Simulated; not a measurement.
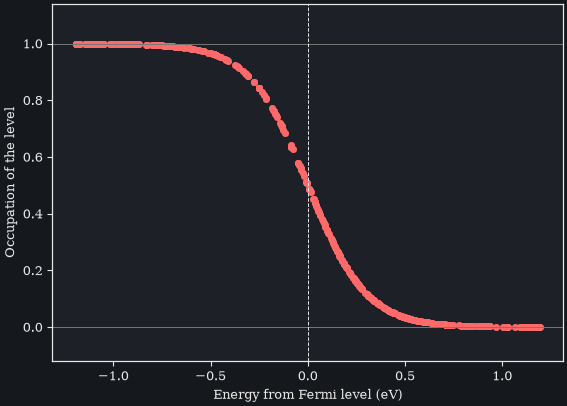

Occupations of the one-electron levels of the k mesh against their energy, from a run on YNi2B2C, space group I4/mmm (No. 139), 6 atoms in the cell, with the program.

Name the smearing function and its width.

Fermi-Dirac smearing with a width of 0.15 eV. The occupations stay between 0 and 1 and have long exponential tails; the slope at the Fermi level is 1/(4 × width).

Run time: the run behind this (6 atoms in its input) took 45 min of wall time on one thread of Arm Neoverse V1. The host was shared, so the time is rough. The program was a development build.
